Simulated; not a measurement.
# Phonon dispersion of EuS by PBEsol+U and PBE+D3(BJ)+U

EuS, cubic, space group Fm3̄m (No. 225). Each set was computed at the lattice constants that its functional gives at zero pressure. Both runs share their settings: phonons by linear response on a 4 × 4 × 4 mesh of wavevectors (a plane-wave cutoff of 420 eV and 12 × 12 × 12 k-points).

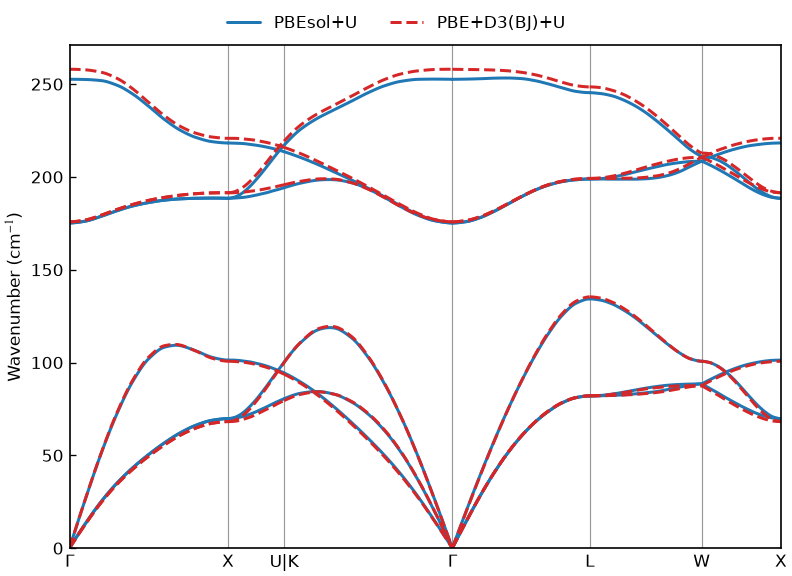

| functional | lattice constants | highest frequency on the path |
| --- | --- | --- |
| PBEsol+U | a = 5.883 Å | 253 cm⁻¹ |
| PBE+D3(BJ)+U | a = 5.914 Å | 258 cm⁻¹ |

The highest frequency is 258 cm⁻¹ with PBE+D3(BJ)+U and 253 cm⁻¹ with PBEsol+U, 1.9 % apart. At X the lowest branch lies at 69.8 cm⁻¹ (PBEsol+U) and 68.2 cm⁻¹ (PBE+D3(BJ)+U).

The run is spin-polarised and ferromagnetic; other magnetic orders weren't compared here.

What the underlying runs cost (DFPT phonons, EuS, 2 atoms, k-mesh 12×12×12, cutoff 420 eV, q-mesh 4×4×4), on shared hosts:

| level | hardware | wall time |
| --- | --- | --- |
| PBEsol+U, spin-polarised | 4 threads of Arm Neoverse V2 | 11 min |
| PBE+U+D3(BJ), spin-polarised | 4 threads of Intel Xeon at 2.70GHz | 17 min |
